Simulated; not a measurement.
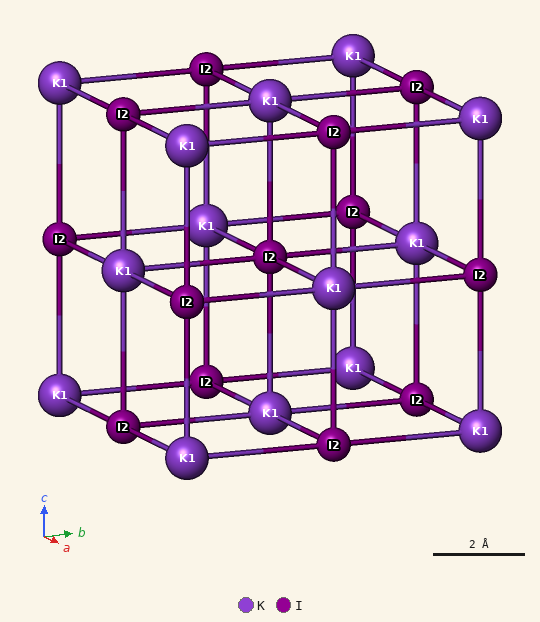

Fig. 1: The structure as given in the input (ball-and-stick view of the cell 4 times as large as that of the calculation, set on its symmetry axes, seen slightly off an axis; atoms are numbered from 1 in the order of the input). Near neighbours in the crystal (not all of them lie inside the picture): K has 6 I at 3.54 Å; I has 6 K at 3.54 Å.

KI: Wannier-function calculation

KI (Fm-3m, 2 atoms in the cell), computed with DFT, PBE, plane waves, PAW, no spin polarisation.

The structure derives from an entry of the Crystallography Open Database. The geometry comes from this level: r2SCAN. It belongs to a series of runs on one base structure; here: loose tolerance. Figures and captions count atoms from 1; the log counts them from 0 in places.

## The input
```yaml
crystal:
  lattice:
    - [0.0, 3.5445661619, 3.5445661619]
    - [3.5445661619, 0.0, 3.5445661619]
    - [3.5445661619, 3.5445661619, 0.0]
  atoms:
    - { symbol: K, position: [0.0, 0.0, 0.0] }
    - { symbol: I, position: [0.5, 0.5, 0.5] }
kpoints:
  mp_grid: { grid: [6, 6, 6] }
  band_path:
    path:
      - [[0.0, 0.0, 0.0], [0.5, -4.312549237508e-35, 0.5], [0.625, 0.25, 0.625]]
      - [[0.375, 0.375, 0.75], [0.0, 0.0, 0.0], [0.5, 0.5, 0.5], [0.5, 0.25, 0.75], [0.5, -4.312549237508e-35, 0.5]]
    npoints: 10
hamiltonian:
  xc: pbe
scf:
  occupations: { method: fixed }
  n_extra_bands: 6
output:
  forces: false
  stress: false
  eigenvalues: true
  wannier:
    kmesh: [4, 4, 4]
    projections: [{ species: K, l: s, shell: 4 }, { species: I, l: p, shell: 5 }]
    minimise: true
    write_hr: true
    conv_tol: 0.001
    max_iter: 1000
    disentanglement: { window: [-7.81, 18.13], frozen_window: [-4.81, 6.93] }
```

## File wannier.win
```
! dft wannier90 interface
! projections by site (counted from 0) and shell: 0 4S, 1 5P
! states of the run's bands (counted from 1): 1-29
num_bands = 29
num_wann  = 4
num_iter  = 2000
conv_tol = 1e-3
conv_window = 5
dis_win_min = -7.81
dis_win_max = 18.13
dis_froz_min = -4.81
dis_froz_max = 6.93
dis_num_iter = 10000
guiding_centres = true
write_hr = true

begin unit_cell_cart
Ang
                      0.0             3.5445661619             3.5445661619
             3.5445661619                      0.0             3.5445661619
             3.5445661619             3.5445661619                      0.0
end unit_cell_cart

begin atoms_frac
K                        0.0                      0.0                      0.0
I                        0.5                      0.5                      0.5
end atoms_frac

mp_grid = 4 4 4
```

Launched with:
```bash
dft run input.yaml --threads 4 --pin off --max-ram 3686MiB --backend cpu --events-out ev --progress --plain --runs-dir out
```

## Output
```
scf.n_extra_bands = 6 over 13 filled bands (N_el = 26.0): the run solves 19 bands
Engine: dft, aarch64-unknown-linux-gnu
Pseudopotentials: kind: paw
Pseudopotential: K, paw, valence charge 9, recommended cutoff 420 eV (normal), K.paw
Pseudopotential: I, paw, valence charge 17, recommended cutoff 420 eV (normal), I.paw
Functional definition: PBE
  parameter kappa = 0.804
  parameter beta = 0.06672455060314922
  exchange = pbe_x(kappa = kappa, mu = beta*pi^2/3)
  correlation = pbe_c(beta = beta)
Crystal: 2 atoms, lattice volume = 89.067 Å³
Basis set: ecut = 420 eV, 1807 PW (Γ)
Bands: 19, of which v1, the nominal top of the filled ones, is band 13 counted from 1 (12 counted from 0)
Symmetry: 48 space group operations
Space group: Fm-3m (ITA 225), of the structure as read, at distance tolerance 4.5e-5 Å
k-points: 16 of 216
Non-local potential: K, projectors of the file, l = 0: 3, l = 1: 2, l = 2: 2
Non-local potential: I, projectors of the file, l = 0: 2, l = 1: 2, l = 2: 2, l = 3: 2
PAW form: soft (Blöchl's): semilocal exchange-correlation on the pseudo side does not see the compensation charge
PAW one-centre angular grid: K, 110 points (default); XC on 64 Gauss nodes
PAW one-centre angular grid: I, 590 points (default); XC on 64 Gauss nodes
Initial density: superposition of atomic densities (neutral atoms: chi_scale 0, normalization atom), corrected by the library's trained network
Initial wavefunctions: pseudopotential atomic-orbital guess
Functional: x = pbe(κ = 0.804, μ = 0.2195149727645171), c = pbe(β = 0.06672455060314922)
SCF iter   1: F=—  HF=-9053.693381 eV  |F-HF|=—  |Δ(HF+E_count)|=         —  Δρ=2.22e-4  dr2=3.45e-5  ethr=1.77e-3  ⟨swp⟩=5.3  Hψ=1355  notcnv=0  defer=60
preconditioner: auto → none  [insulator: Δε(μ)=3.936 eV  Ē_g=14.312 eV  n_scr=14 (ndim 8)  ℏωp=14.7 eV  f_vac=0.141  ε∞_Penn≈2.1]
SCF iter   2: F=—  HF=-9053.692867 eV  |F-HF|=—  |Δ(HF+E_count)|=   5.14e-4  Δρ=2.89e-4  dr2=1.49e-4  ethr=1.33e-7  ⟨swp⟩=3.6  Hψ=900  notcnv=0  defer=62
SCF iter   3: F=—  HF=-9053.692824 eV  |F-HF|=—  |Δ(HF+E_count)|=   4.32e-5  Δρ=1.52e-4  dr2=3.74e-5  ethr=1.33e-7  ⟨swp⟩=2.0  Hψ=485  notcnv=0  defer=62
SCF iter   4: F=—  HF=-9053.692822 eV  |F-HF|=—  |Δ(HF+E_count)|=   1.55e-6  Δρ=1.70e-5  dr2=2.79e-7  ethr=1.33e-7  ⟨swp⟩=2.0  Hψ=507  notcnv=0  defer=64
iter 5 did not close the SCF: its close was put off for the readings that it lacked (scf_convergence_deferred on its scf_iter line)
SCF iter   5: F=-9053.692823 eV  HF=-9053.692823 eV  |F-HF|=8.50e-8  |Δ(HF+E_count)|=   1.09e-6  Δρ=6.86e-6  dr2=7.84e-8  ethr=1.07e-9  ⟨swp⟩=2.3  Hψ=490  notcnv=0  defer=64
SCF iter   6: F=-9053.692823 eV  HF=-9053.692823 eV  |F-HF|=2.82e-8  |Δ(HF+E_count)|=   2.67e-8  Δρ=3.54e-6  dr2=2.47e-8  ethr=3.02e-10  ⟨swp⟩=7.9  Hψ=1728  notcnv=0
SCF 1 converged in 6 iterations: F = -9053.692823 eV  dr2 = 2.47e-8
  greatest PAW one-centre occupation: 0.999 electrons in one spin orbital (limit 2), on the I atom at site 1 (counted from 0), in its partial waves of l = 2
```

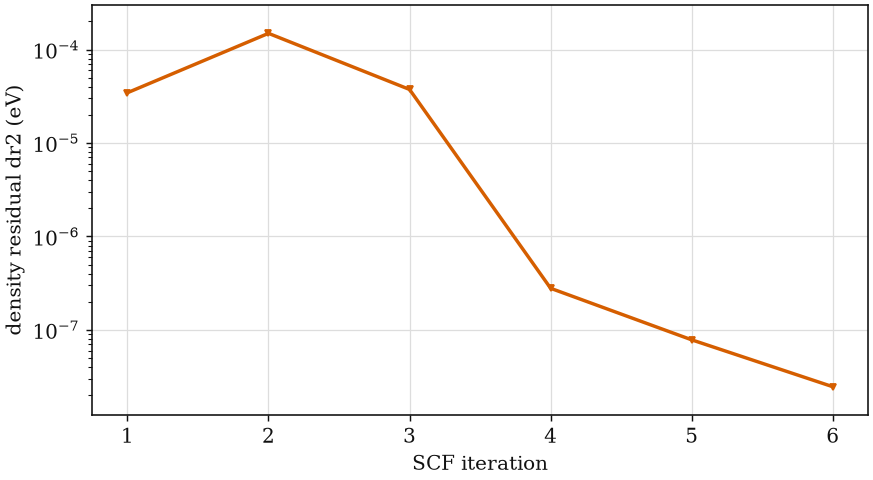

Fig. 2: Convergence of the self-consistent field: density residual dr2 against the SCF iteration. The residual comes down, with one marked jump up, by a factor of about 4, at step 2.

```
NSCF: frozen V_eff on 62 k-points
NSCF: frozen V_eff on 11 k-points
the Wannier pass solved 11 of the 64 points of its mesh, and has the states at the others by symmetry: states obtained by the crystal's operations at points that were solved too leave a residual of 3.49e-13 eV (read by the count's bands and the next), within 6.67e-6 eV
NSCF: frozen V_eff on 11 k-points
the Wannier pass solved 11 of the 64 points of its mesh, and has the states at the others by symmetry: states obtained by the crystal's operations at points that were solved too leave a residual of 2.58e-13 eV (read by the count's bands and the next), within 6.67e-6 eV
NSCF: frozen V_eff on 11 k-points
the Wannier pass solved 11 of the 64 points of its mesh, and has the states at the others by symmetry: states obtained by the crystal's operations at points that were solved too leave a residual of 3.00e-13 eV (read by the count's bands and the next), within 6.67e-6 eV
NSCF: frozen V_eff on 11 k-points
the Wannier pass solved 11 of the 64 points of its mesh, and has the states at the others by symmetry: states obtained by the crystal's operations at points that were solved too leave a residual of 3.98e-13 eV (read by the count's bands and the next), within 6.67e-6 eV
SCF converged after 6 iterations
Free energy (F): -9053.692823 eV
Harris-Foulkes:  -9053.692823 eV  (|F-HF|=2.82e-8)
Internal energy: -9053.692823 eV  (E = F + TS)
E sigma→0 (E₀):  -9053.692823 eV
Fermi energy:    2.188501 eV
--- Per-component energies (eV) ---
  E_band       = -523.561130
  E_kinetic    = 442.989348
  E_local      = -2842.203979  (includes V_loc(G=0)·N_el)
  E_nonlocal   = -77.405983
  E_hartree    = 1346.951570
  E_xc         = -263.431614
  E_vxc        = -293.729043  (∫ρ·V_xc dr)
  E_paw        = -5599.040548  (= ΣΔE_a)
  E_vpaw       = -447.105579  (= ΣTr[D̂ρ^β])
  E_aug_tail   = 0.000005  (compensation charges beyond the density's cutoff)
  E_ewald      = -2061.551622
  E_smearing   = -0.000000  (= −TS)
  E_closure    = 0.000000  (closes the sum)
  Σ components = -9053.692823   (vs F -9053.692823, Δ=0.00e0)
--- Band table (eV; the first three rows and the last of 16) ---
  k-point 0: bands = ["-40.5404", "-40.5404", "-40.5376", "-40.5376", "-40.5376", "-26.3234", "-9.8103", "-9.8103", "-9.8103", "-8.2985", "2.1885", "2.1885", "2.1885", "6.1322", "8.6992", "8.6992", "8.6992", "9.4115", "9.4115"]
  k-point 1: bands = ["-40.5404", "-40.5404", "-40.5376", "-40.5376", "-40.5376", "-26.3230", "-9.8485", "-9.8109", "-9.8109", "-8.2296", "1.7788", "2.1004", "2.1004", "6.7498", "8.6153", "8.9869", "8.9869", "9.7224", "9.7224"]
  k-point 2: bands = ["-40.5404", "-40.5404", "-40.5376", "-40.5376", "-40.5376", "-26.3220", "-9.9173", "-9.8120", "-9.8120", "-8.0977", "1.1530", "1.9370", "1.9370", "7.5257", "9.1880", "9.6837", "9.6837", "10.5410", "10.5410"]
  k-point 15: bands = ["-40.5404", "-40.5404", "-40.5376", "-40.5376", "-40.5376", "-26.3209", "-9.8504", "-9.8471", "-9.8342", "-8.1184", "1.3333", "1.6369", "1.6559", "7.8678", "8.5614", "9.5830", "10.4713", "10.7194", "11.7584"]
Wannier search: line search 1 of at most 1000: gauge-dependent spread (as the search counts it) 0.2548208 Å², largest recent change 1.1e-1 Å² and fall left 1.4e-4 Å² against conv_tol 1.0e-3 Å², 0 stops escaped
```

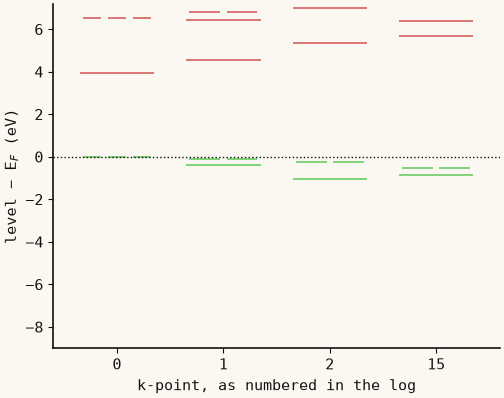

Fig. 3: Kohn–Sham levels near the Fermi level (dotted) at the few k-points that the log prints; levels within 0.02 eV of each other stand side by side. Among these points the highest filled and lowest empty levels are 3.94 eV apart, which is the gap on the mesh.

## Key numbers

- outcome: converged
- space group (tolerance 0.01 Å): Fm-3m (225)
- electrons treated: 26
- free energy: −9053.6928 eV
- total spread of the Wannier functions: 11.308 Å²
- Fermi energy: 2.189 eV
- gap on the k-point mesh: 3.94 eV
- hardware: 4 threads of Arm Neoverse V1, 24 GiB of memory available, shared host
- wall time: 4 s (CPU time 14 s)
- peak memory: 0.37 GiB

## Remarks

Settings chosen away from the usual ones: loose tolerance.
